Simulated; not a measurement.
**Geometry relaxation, with input and output: Cu6Sn5 (part 1 of 3)**

Cu6Sn5 (C2/c, 22 atoms in the cell), computed with DFT PBEsol, scalar-relativistic, plane waves, PAW, no spin polarisation.

The structure derives from an entry of the Crystallography Open Database. Figures and captions count atoms from 1; the log counts them from 0 in places.

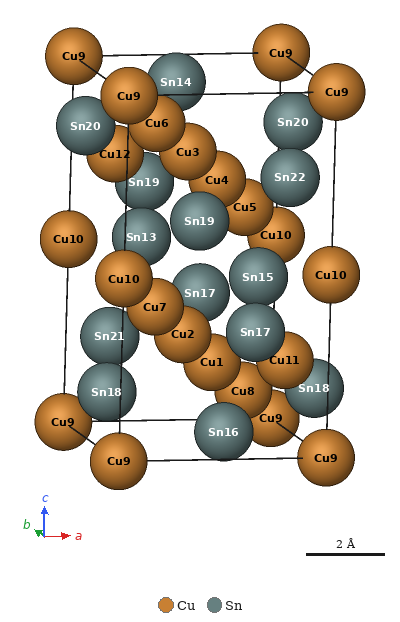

Figure 1. The structure as given in the input (spheres-only view of the cell of the calculation, seen slightly off an axis; atoms are numbered from 1 in the order of the input). An atom can appear more than once, as a periodic image.

### Input file
```yaml
crystal:
  lattice:
    - [5.518, -3.644, 0.0]
    - [5.518, 3.644, 0.0]
    - [-1.5072309518, 0.0, 9.7248925885]
  atoms:
    - { symbol: Cu, position: [0.6, 0.6, 0.2] }
    - { symbol: Cu, position: [0.4, 0.4, 0.3] }
    - { symbol: Cu, position: [0.4, 0.4, 0.8] }
    - { symbol: Cu, position: [0.6, 0.6, 0.7] }
    - { symbol: Cu, position: [0.7931, 0.8069, 0.6] }
    - { symbol: Cu, position: [0.1931, 0.2069, 0.9] }
    - { symbol: Cu, position: [0.2069, 0.1931, 0.4] }
    - { symbol: Cu, position: [0.8069, 0.7931, 0.1] }
    - { symbol: Cu, position: [0.0, 0.0, 0.0] }
    - { symbol: Cu, position: [0.0, 0.0, 0.5] }
    - { symbol: Cu, position: [0.8333, 0.1667, 0.25] }
    - { symbol: Cu, position: [0.1667, 0.8333, 0.75] }
    - { symbol: Sn, position: [0.2333, 0.5667, 0.55] }
    - { symbol: Sn, position: [0.4333, 0.7667, 0.95] }
    - { symbol: Sn, position: [0.7667, 0.4333, 0.45] }
    - { symbol: Sn, position: [0.5667, 0.2333, 0.05] }
    - { symbol: Sn, position: [0.6333, 0.9667, 0.35] }
    - { symbol: Sn, position: [0.0333, 0.3667, 0.15] }
    - { symbol: Sn, position: [0.3667, 0.0333, 0.65] }
    - { symbol: Sn, position: [0.9667, 0.6333, 0.85] }
    - { symbol: Sn, position: [0.1667, 0.8333, 0.25] }
    - { symbol: Sn, position: [0.8333, 0.1667, 0.75] }
basis:
  ecutwfc: 420
kpoints:
  mp_grid: { grid: [4, 4, 2] }
hamiltonian:
  xc: pbesol
scf:
  occupations: { method: gaussian, width: 0.1 }
output:
  forces: true
  stress: true
  eigenvalues: true
relax:
  adjacent_minimum: "off"
  f_tol: 0.05
  max_steps: 80
  cell: { stress_tol: 0.5 }
```

Launched with:
```bash
dft run input.yaml --threads 4 --pin off --max-ram 10240MiB --backend cpu --events-out ev --progress --plain --runs-dir out
```

### Log
```
Engine: dft, x86_64-unknown-linux-gnu
Pseudopotentials: kind: paw
Pseudopotential: Cu, paw, valence charge 19, recommended cutoff 420 eV (normal), Cu.paw
Pseudopotential: Sn, paw, valence charge 14, recommended cutoff 420 eV (normal), Sn.paw
Functional definition: PBEsol
  exchange = pbesol_x
  correlation = pbesol_c
Crystal: 22 atoms, lattice volume = 391.088 Å³
Basis set: ecut = 420 eV, 7637 PW (Γ), exchange–correlation on 90×90×144 points (8 copies of the dense FFT grid, shifted against one another)
Bands: 221, of which v1, the nominal top of the filled ones, is band 184 counted from 1 (183 counted from 0)
Symmetry: 4 space group operations
Space group: C2/c (ITA 15), of the structure as read, at distance tolerance 7.3e-5 Å
k-points: 14 of 32
Non-local potential: Cu, projectors of the file, l = 0: 3, l = 1: 2, l = 2: 3, l = 3: 1
Non-local potential: Sn, projectors of the file, l = 0: 2, l = 1: 2, l = 2: 2, l = 3: 2
PAW form: soft (Blöchl's): semilocal exchange-correlation on the pseudo side does not see the compensation charge
PAW frozen core: Cu, regenerated for the run's functional, and the local potential with it (the file was generated under x = pbe(κ = 0.804, μ = 0.2195149727645171), c = pbe(β = 0.06672455060314922))
PAW frozen core: Sn, regenerated for the run's functional, and the local potential with it (the file was generated under x = pbe(κ = 0.804, μ = 0.2195149727645171), c = pbe(β = 0.06672455060314922))
PAW one-centre angular grid: Cu, 590 points (default); XC on 64 Gauss nodes
PAW one-centre angular grid: Sn, 590 points (default); XC on 64 Gauss nodes
Initial density: superposition of atomic densities (neutral atoms: chi_scale 0, normalization atom), corrected by the library's trained network
Initial wavefunctions: pseudopotential atomic-orbital guess
Functional: x = pbesol(κ = 0.804, μ = 0.12345679012345678), c = pbesol(β = 0.046)
SCF iter   1: F=—  HF=-138562.658689 eV  |F-HF|=—  |Δ(HF+E_count)|=         —  Δρ=1.15e-2  dr2=3.16e-1  ethr=1.77e-3  ⟨swp⟩=5.0  Hψ=11001  notcnv=0  defer=183
preconditioner: auto → LDOS  [metal: Δε(μ)=0.094 eV  Ē_g=14.686 eV  σ=0.100 eV  W_gap=0.47  n_scr=122 (ndim 8)  ℏωp=31.0 eV  f_vac=0.017  D(μ)=3.80/eV (n_scr^D=20)  β→1.0]
SCF iter   2: F=—  HF=-138563.057108 eV  |F-HF|=—  |Δ(HF+E_count)|=   3.98e-1  Δρ=2.95e-2  dr2=2.03e0  ethr=8.58e-5  ⟨swp⟩=2.0  Hψ=6265  notcnv=0  defer=399
SCF iter   3: F=—  HF=-138562.600225 eV  |F-HF|=—  |Δ(HF+E_count)|=   4.57e-1  Δρ=4.78e-3  dr2=5.72e-2  ethr=8.58e-5  ⟨swp⟩=2.1  Hψ=5391  notcnv=0  defer=399
SCF iter   4: F=—  HF=-138562.589454 eV  |F-HF|=—  |Δ(HF+E_count)|=   1.08e-2  Δρ=1.83e-3  dr2=8.22e-3  ethr=1.55e-5  ⟨swp⟩=2.0  Hψ=4525  notcnv=0  defer=378
SCF iter   5: F=—  HF=-138562.587968 eV  |F-HF|=—  |Δ(HF+E_count)|=   1.49e-3  Δρ=1.97e-4  dr2=9.02e-5  ethr=2.23e-6  ⟨swp⟩=2.0  Hψ=3730  notcnv=0  defer=378
SCF iter   6: F=—  HF=-138562.587935 eV  |F-HF|=—  |Δ(HF+E_count)|=   3.31e-5  Δρ=1.05e-4  dr2=2.76e-5  ethr=2.45e-8  ⟨swp⟩=2.0  Hψ=5272  notcnv=0  defer=378
SCF iter   7: F=—  HF=-138562.587932 eV  |F-HF|=—  |Δ(HF+E_count)|=   2.46e-6  Δρ=3.63e-5  dr2=3.23e-6  ethr=7.50e-9  ⟨swp⟩=2.0  Hψ=3770  notcnv=0  defer=378
SCF iter   8: F=—  HF=-138562.587932 eV  |F-HF|=—  |Δ(HF+E_count)|=   6.35e-8  Δρ=1.45e-5  dr2=5.40e-7  ethr=8.77e-10  ⟨swp⟩=2.0  Hψ=3736  notcnv=0  defer=378
SCF iter   9: F=-138562.587932 eV  HF=-138562.587932 eV  |F-HF|=4.39e-8  |Δ(HF+E_count)|=   2.11e-8  Δρ=5.39e-6  dr2=8.39e-8  ethr=2.72e-11  ⟨swp⟩=11.1  Hψ=15772  notcnv=0
SCF 1 converged in 9 iterations: F = -138562.587932 eV  dr2 = 8.39e-8
  greatest PAW one-centre occupation: 1.000 electrons in one spin orbital (limit 2), on the Cu atom at site 3 (counted from 0), in its partial waves of l = 0
relax step   1: F+E_penalty+E_count = -138562.58793228 eV  Δ(F+E_penalty+E_count) = +0.000e0 eV  max|allowed force component| = 2.027e0 eV/Å  Δτ_max = 0.0000 Å  P = +0.495 GPa  Ω = 391.088 Å³  (9 SCF iters, dr2 threshold 1.00e-7 eV, accepted)
Crystal: 22 atoms, lattice volume = 376.800 Å³
Basis set: ecut = 420 eV, 7335 PW (Γ), exchange–correlation on 90×90×144 points (8 copies of the dense FFT grid, shifted against one another)
Initial density: handed on by an earlier stage of this run
Initial wavefunctions: those handed on with the density
iter 1 solved again at ethr=2.07e-4 eV; its pass at ethr=3.10e-3 eV (dr2=7.62e-1 eV) is discarded
SCF iter   1: F=—  HF=-138564.271643 eV  |F-HF|=—  |Δ(HF+E_count)|=         —  Δρ=1.80e-2  dr2=7.65e-1  ethr=2.07e-4  ⟨swp⟩=2.3  Hψ=13870  notcnv=0
preconditioner: auto → Kerker (q_TF=auto, 2.718 Å⁻¹)  [metal: Δε(μ)=0.045 eV  Ē_g=14.851 eV  σ=0.100 eV  W_gap=0.24  n_scr=124 (ndim 8)  ℏωp=31.5 eV  f_vac=0.006  D(μ)=4.52/eV (n_scr^D=22)]
SCF iter   2: F=—  HF=-138564.115642 eV  |F-HF|=—  |Δ(HF+E_count)|=   1.56e-1  Δρ=7.55e-3  dr2=1.52e-1  ethr=2.07e-4  ⟨swp⟩=2.0  Hψ=4492  notcnv=0
SCF iter   3: F=—  HF=-138564.064235 eV  |F-HF|=—  |Δ(HF+E_count)|=   5.14e-2  Δρ=4.11e-3  dr2=4.94e-2  ethr=4.14e-5  ⟨swp⟩=2.0  Hψ=5277  notcnv=0
SCF iter   4: F=—  HF=-138564.052886 eV  |F-HF|=—  |Δ(HF+E_count)|=   1.13e-2  Δρ=8.27e-4  dr2=1.93e-3  ethr=1.34e-5  ⟨swp⟩=2.0  Hψ=4069  notcnv=0
SCF iter   5: F=—  HF=-138564.052974 eV  |F-HF|=—  |Δ(HF+E_count)|=   8.82e-5  Δρ=1.89e-4  dr2=1.69e-4  ethr=5.25e-7  ⟨swp⟩=2.0  Hψ=4295  notcnv=0
SCF iter   6: F=—  HF=-138564.052978 eV  |F-HF|=—  |Δ(HF+E_count)|=   4.03e-6  Δρ=1.26e-4  dr2=4.44e-5  ethr=4.60e-8  ⟨swp⟩=2.0  Hψ=5581  notcnv=0
SCF iter   7: F=—  HF=-138564.052979 eV  |F-HF|=—  |Δ(HF+E_count)|=   1.37e-6  Δρ=7.37e-5  dr2=1.92e-5  ethr=1.21e-8  ⟨swp⟩=2.0  Hψ=5668  notcnv=0
SCF iter   8: F=-138564.052974 eV  HF=-138564.052976 eV  |F-HF|=1.78e-6  |Δ(HF+E_count)|=   3.39e-6  Δρ=1.76e-5  dr2=2.14e-6  ethr=5.98e-10  ⟨swp⟩=4.9  Hψ=14993  notcnv=0
SCF 2 converged in 8 iterations: F = -138564.052974 eV  dr2 = 2.14e-6
  greatest PAW one-centre occupation: 1.000 electrons in one spin orbital (limit 2), on the Cu atom at site 9 (counted from 0), in its partial waves of l = 0
relax step   2: F+E_penalty+E_count = -138564.05297410 eV  Δ(F+E_penalty+E_count) = -1.465e0 eV  max|allowed force component| = 3.635e-1 eV/Å  Δτ_max = 0.1942 Å  P = +1.763 GPa  Ω = 376.800 Å³  energy of the carried Pulay correction = +7.196e-3 eV  (8 SCF iters, dr2 threshold 2.20e-6 eV, accepted)
Crystal: 22 atoms, lattice volume = 382.541 Å³
Basis set: ecut = 420 eV, 7459 PW (Γ), exchange–correlation on 90×90×144 points (8 copies of the dense FFT grid, shifted against one another)
iter 1 solved again at ethr=2.58e-5 eV; its pass at ethr=3.10e-3 eV (dr2=9.50e-2 eV) is discarded
SCF iter   1: F=—  HF=-138564.214039 eV  |F-HF|=—  |Δ(HF+E_count)|=         —  Δρ=6.41e-3  dr2=9.47e-2  ethr=2.58e-5  ⟨swp⟩=2.1  Hψ=13843  notcnv=0
preconditioner: auto → Kerker (q_TF=auto, 2.711 Å⁻¹)  [metal: Δε(μ)=0.087 eV  Ē_g=14.821 eV  σ=0.100 eV  W_gap=0.45  n_scr=124 (ndim 8)  ℏωp=31.3 eV  f_vac=0.009  D(μ)=4.42/eV (n_scr^D=22)]
SCF iter   2: F=—  HF=-138564.191783 eV  |F-HF|=—  |Δ(HF+E_count)|=   2.23e-2  Δρ=2.86e-3  dr2=1.84e-2  ethr=2.57e-5  ⟨swp⟩=2.0  Hψ=3526  notcnv=0
SCF iter   3: F=—  HF=-138564.184735 eV  |F-HF|=—  |Δ(HF+E_count)|=   7.05e-3  Δρ=1.43e-3  dr2=6.67e-3  ethr=5.00e-6  ⟨swp⟩=2.0  Hψ=5301  notcnv=0
SCF iter   4: F=—  HF=-138564.183412 eV  |F-HF|=—  |Δ(HF+E_count)|=   1.32e-3  Δρ=2.96e-4  dr2=4.10e-4  ethr=1.81e-6  ⟨swp⟩=2.1  Hψ=5177  notcnv=0
SCF iter   5: F=—  HF=-138564.183404 eV  |F-HF|=—  |Δ(HF+E_count)|=   7.35e-6  Δρ=9.05e-5  dr2=3.78e-5  ethr=1.11e-7  ⟨swp⟩=2.0  Hψ=4124  notcnv=0
SCF iter   6: F=—  HF=-138564.183409 eV  |F-HF|=—  |Δ(HF+E_count)|=   4.99e-6  Δρ=5.82e-5  dr2=1.46e-5  ethr=1.03e-8  ⟨swp⟩=2.0  Hψ=5669  notcnv=0
SCF iter   7: F=—  HF=-138564.183409 eV  |F-HF|=—  |Δ(HF+E_count)|=   5.03e-7  Δρ=4.33e-5  dr2=8.45e-6  ethr=3.98e-9  ⟨swp⟩=2.0  Hψ=5668  notcnv=0
SCF iter   8: F=-138564.183406 eV  HF=-138564.183408 eV  |F-HF|=1.67e-6  |Δ(HF+E_count)|=   1.29e-6  Δρ=1.49e-5  dr2=1.20e-6  ethr=5.98e-10  ⟨swp⟩=4.5  Hψ=11778  notcnv=0
SCF 3 converged in 8 iterations: F = -138564.183406 eV  dr2 = 1.20e-6
relax step   3: F+E_penalty+E_count = -138564.18340589 eV  Δ(F+E_penalty+E_count) = -1.304e-1 eV  max|allowed force component| = 1.995e-1 eV/Å  Δτ_max = 0.0484 Å  P = +0.081 GPa  Ω = 382.541 Å³  energy of the carried Pulay correction = +4.273e-3 eV  (8 SCF iters, dr2 threshold 2.20e-6 eV, accepted)
Crystal: 22 atoms, lattice volume = 382.224 Å³
Basis set: ecut = 420 eV, 7433 PW (Γ), exchange–correlation on 90×90×144 points (8 copies of the dense FFT grid, shifted against one another)
iter 1 solved again at ethr=2.71e-5 eV; its pass at ethr=3.10e-3 eV (dr2=9.97e-2 eV) is discarded
SCF iter   1: F=—  HF=-138564.281703 eV  |F-HF|=—  |Δ(HF+E_count)|=         —  Δρ=7.41e-3  dr2=1.00e-1  ethr=2.71e-5  ⟨swp⟩=2.0  Hψ=12365  notcnv=0
preconditioner: auto → Kerker (q_TF=auto, 2.711 Å⁻¹)  [metal: Δε(μ)=0.062 eV  Ē_g=14.794 eV  σ=0.100 eV  W_gap=0.34  n_scr=124 (ndim 8)  ℏωp=31.3 eV  f_vac=0.008  D(μ)=4.43/eV (n_scr^D=22)]
SCF iter   2: F=—  HF=-138564.247004 eV  |F-HF|=—  |Δ(HF+E_count)|=   3.47e-2  Δρ=4.06e-3  dr2=3.35e-2  ethr=2.71e-5  ⟨swp⟩=1.0  Hψ=3094  notcnv=0
SCF iter   3: F=—  HF=-138564.232339 eV  |F-HF|=—  |Δ(HF+E_count)|=   1.47e-2  Δρ=1.18e-3  dr2=4.21e-3  ethr=9.11e-6  ⟨swp⟩=2.0  Hψ=5454  notcnv=0
SCF iter   4: F=—  HF=-138564.231452 eV  |F-HF|=—  |Δ(HF+E_count)|=   8.87e-4  Δρ=3.28e-4  dr2=6.03e-4  ethr=1.14e-6  ⟨swp⟩=2.0  Hψ=5244  notcnv=0
SCF iter   5: F=—  HF=-138564.231389 eV  |F-HF|=—  |Δ(HF+E_count)|=   6.29e-5  Δρ=6.64e-5  dr2=5.12e-5  ethr=1.64e-7  ⟨swp⟩=2.5  Hψ=4476  notcnv=0
SCF iter   6: F=—  HF=-138564.231381 eV  |F-HF|=—  |Δ(HF+E_count)|=   8.07e-6  Δρ=4.73e-5  dr2=1.10e-5  ethr=1.39e-8  ⟨swp⟩=2.1  Hψ=4198  notcnv=0
SCF iter   7: F=—  HF=-138564.231381 eV  |F-HF|=—  |Δ(HF+E_count)|=   8.88e-7  Δρ=5.11e-5  dr2=7.28e-6  ethr=2.98e-9  ⟨swp⟩=2.0  Hψ=5669  notcnv=0
SCF iter   8: F=-138564.231379 eV  HF=-138564.231379 eV  |F-HF|=2.23e-7  |Δ(HF+E_count)|=   1.51e-6  Δρ=6.09e-6  dr2=2.79e-7  ethr=5.98e-10  ⟨swp⟩=3.4  Hψ=11889  notcnv=0
SCF 4 converged in 8 iterations: F = -138564.231379 eV  dr2 = 2.79e-7
relax step   4: F+E_penalty+E_count = -138564.23137880 eV  Δ(F+E_penalty+E_count) = -4.797e-2 eV  max|allowed force component| = 1.877e-2 eV/Å  Δτ_max = 0.0749 Å  P = +0.022 GPa  Ω = 382.224 Å³  energy of the carried Pulay correction = +4.433e-3 eV  (8 SCF iters, dr2 threshold 2.20e-6 eV, accepted)
Initial wavefunctions: pseudopotential atomic-orbital guess (no wavefunctions were taken with the density)
iter 1 solved again at ethr=7.76e-8 eV; its pass at ethr=3.10e-3 eV (dr2=2.85e-4 eV) is discarded
SCF iter   1: F=—  HF=-138564.226758 eV  |F-HF|=—  |Δ(HF+E_count)|=         —  Δρ=1.51e-4  dr2=3.49e-6  ethr=7.76e-8  ⟨swp⟩=3.7  Hψ=20259  notcnv=0
preconditioner: auto → Kerker (q_TF=auto, 2.711 Å⁻¹)  [metal: Δε(μ)=0.061 eV  Ē_g=14.797 eV  σ=0.100 eV  W_gap=0.33  n_scr=124 (ndim 8)  ℏωp=31.3 eV  f_vac=0.008  D(μ)=4.48/eV (n_scr^D=22)]
SCF iter   2: F=—  HF=-138564.226831 eV  |F-HF|=—  |Δ(HF+E_count)|=   7.32e-5  Δρ=8.11e-5  dr2=2.81e-6  ethr=9.47e-10  ⟨swp⟩=2.4  Hψ=5513  notcnv=0
SCF iter   3: F=—  HF=-138564.226849 eV  |F-HF|=—  |Δ(HF+E_count)|=   1.74e-5  Δρ=2.19e-5  dr2=1.64e-7  ethr=7.63e-10  ⟨swp⟩=1.3  Hψ=3333  notcnv=0
SCF iter   4: F=—  HF=-138564.226850 eV  |F-HF|=—  |Δ(HF+E_count)|=   1.24e-6  Δρ=1.83e-6  dr2=1.73e-8  ethr=4.47e-11  ⟨swp⟩=2.0  Hψ=5669  notcnv=0
iter 5 did not close the SCF: its close was put off for the readings that it lacked (scf_convergence_deferred on its scf_iter line)
SCF iter   5: F=-138564.226850 eV  HF=-138564.226850 eV  |F-HF|=4.28e-9  |Δ(HF+E_count)|=   1.01e-8  Δρ=1.02e-6  dr2=7.02e-9  ethr=4.71e-12  ⟨swp⟩=2.0  Hψ=5499  notcnv=0
SCF iter   6: F=-138564.226850 eV  HF=-138564.226850 eV  |F-HF|=2.59e-9  |Δ(HF+E_count)|=  6.69e-10  Δρ=6.38e-7  dr2=2.45e-9  ethr=1.91e-12  ⟨swp⟩=3.9  Hψ=10010  notcnv=0
SCF 5 converged in 6 iterations: F = -138564.226850 eV  dr2 = 2.45e-9
relax step   5: F+E_penalty+E_count = -138564.22684989 eV  Δ(F+E_penalty+E_count) = +4.529e-3 eV  max|allowed force component| = 1.891e-2 eV/Å  Δτ_max = 0.0000 Å  P = +0.025 GPa  Ω = 382.224 Å³  stress off target by 1.34e-1 GPa  SCF on the basis re-selected at this cell (its energy is not comparable with the rows above)  (6 SCF iters)
```

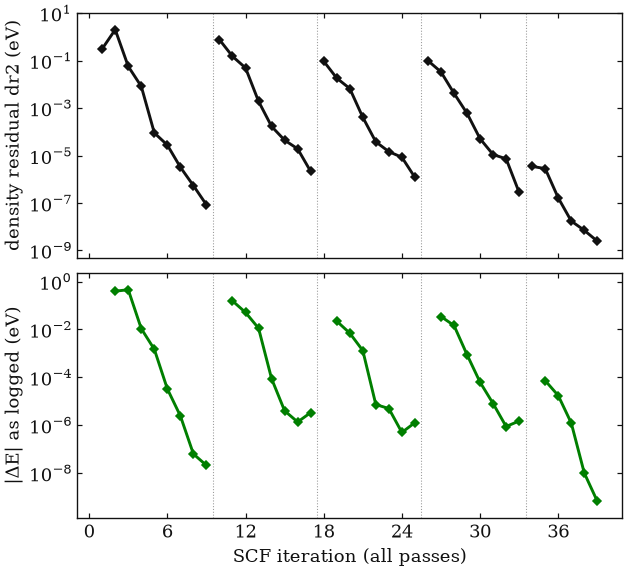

Figure 2. Convergence of the self-consistent field: density residual dr2 and size of the energy change against the SCF iteration. The dotted lines part the SCF passes of the relaxation: geometry steps, rejected trials and re-solves on a re-selected basis. The 5 passes take 6 to 9 iterations each, 39 in all.

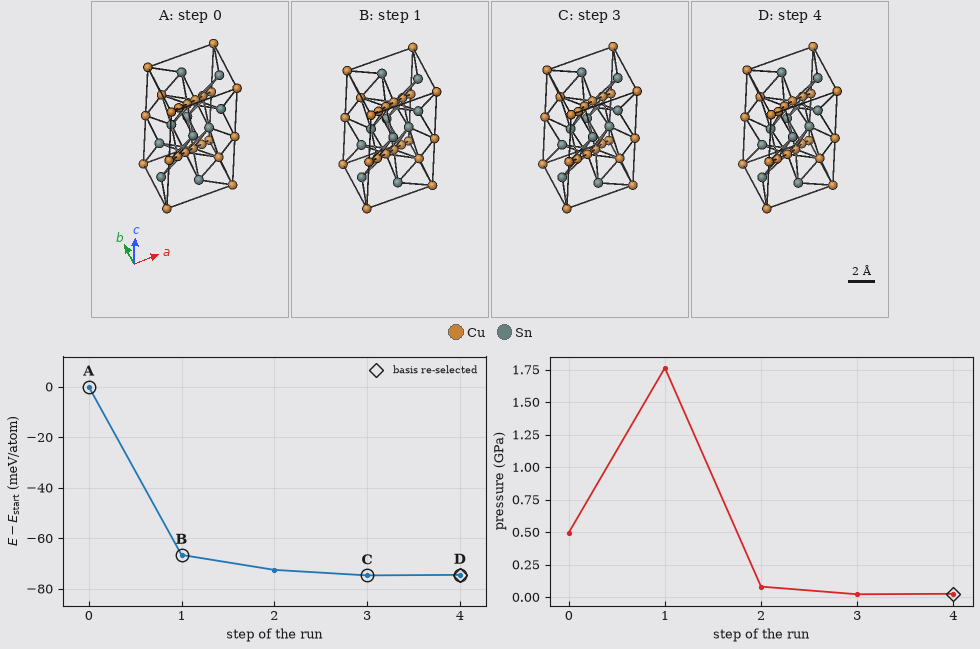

Figure 3. Frames of the relaxation (ball-and-stick view of the cell of the calculation, seen at an oblique angle) above the curves, on which the letters mark them (the first geometry is step 0 here and step 1 in the log).

The PBEsol cell relaxation behind this (22 atoms in its input) needed 3.1 min of wall time on 4 threads of Intel Xeon Platinum 8259CL (Skylake/Cascade Lake), with a peak memory of 2.4 GiB. The host was shared, so the time is rough. The program was a development build.
